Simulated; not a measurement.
# How the valence spectrum of Pb₂Bi₂Te₂S₃ changes with photon energy

Pb₂Bi₂Te₂S₃, trigonal, space group P3̄m1 (No. 164), a = 4.258 Å and c = 16.943 Å. Calculated with the LDA functional (a plane-wave cutoff of 420 eV and 6 × 6 × 2 k-points); the density of states was taken on 12 × 12 × 4 k-points. Each shell's density of states is weighted with its atomic cross section and broadened (Gaussian of 0.3 eV, Lorentzian of 0.05 eV).

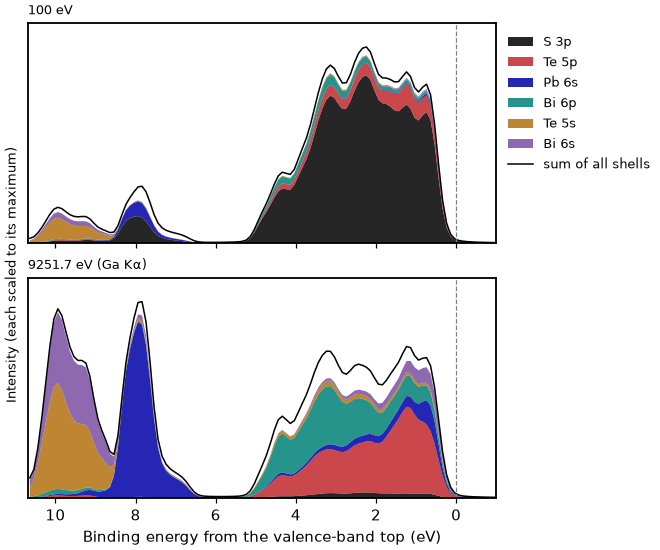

At 100 eV the plotted intensity is mainly S 3p (75 %). At 9251.7 eV the plotted intensity is a mix of Te 5p (23 %), Pb 6s (21 %) and Bi 6p (17 %). The share of Pb 6s grows the most on going to the higher photon energy. Between 100 and 9251.7 eV the cross section per electron falls by a factor of 250000 for S 3p and of 2000 for Te 5p. Other strong lines lie outside the plot: Te 5s at 11.2 eV (with 9251.7 eV photons), S 3s at 11.9 eV (with 100 eV photons), Pb 5d at 16.6 eV and Bi 5d at 22.8 eV. Measured levels of such inner shells lie deeper. Spin–orbit coupling, left out here, splits the Pb 5d and Bi 5d lines.

Kohn–Sham levels stand in for ionisation energies here, which is an approximation. Spin–orbit coupling is left out. It splits the 6p states of Bi and Pb by over 1 eV, so the real states there look different.

Run time: 53 s on 4 threads of Arm Neoverse V1, shared host (SCF, bands and DOS, LDA, Bi2Te2Pb2S3, 9 atoms, k-mesh 6×6×2, cutoff 420 eV, dense mesh 12×12×4).
